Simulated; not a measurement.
# Mo: vibrational heat capacity

Mo, cubic, space group Im3̄m (No. 229), a = 3.130 Å. The phonons behind the curve were computed with PBEsol by linear response on a 4 × 4 × 4 mesh of wavevectors (a plane-wave cutoff of 420 eV and 24 × 24 × 24 k-points), at the computed lattice constants.

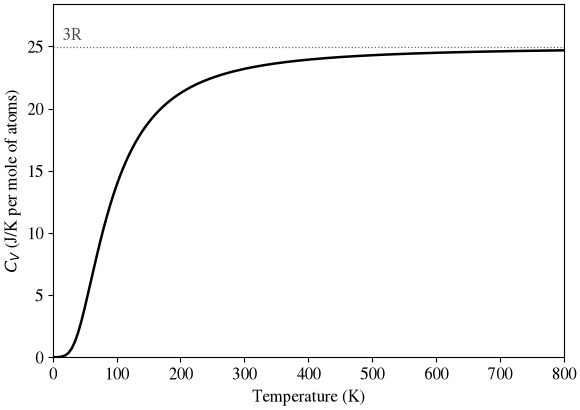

At 300 K the heat capacity is 23.2 J/K per mole of atoms, 93 % of the classical 3R = 24.9. Half of 3R is reached at 91 K and 90 % at 248 K. The highest phonon frequency is 270 cm⁻¹, which corresponds to 388 K: far below that temperature the stiffest modes are hardly excited. The calculation is harmonic and at constant volume, so a measured heat capacity at constant pressure lies somewhat higher at high temperature.

Cost of the run (DFPT phonons, PBEsol, Mo, 1 atom, k-mesh 24×24×24, cutoff 420 eV, q-mesh 4×4×4): 5 min of wall time on 4 threads of Arm Neoverse V1, shared host.
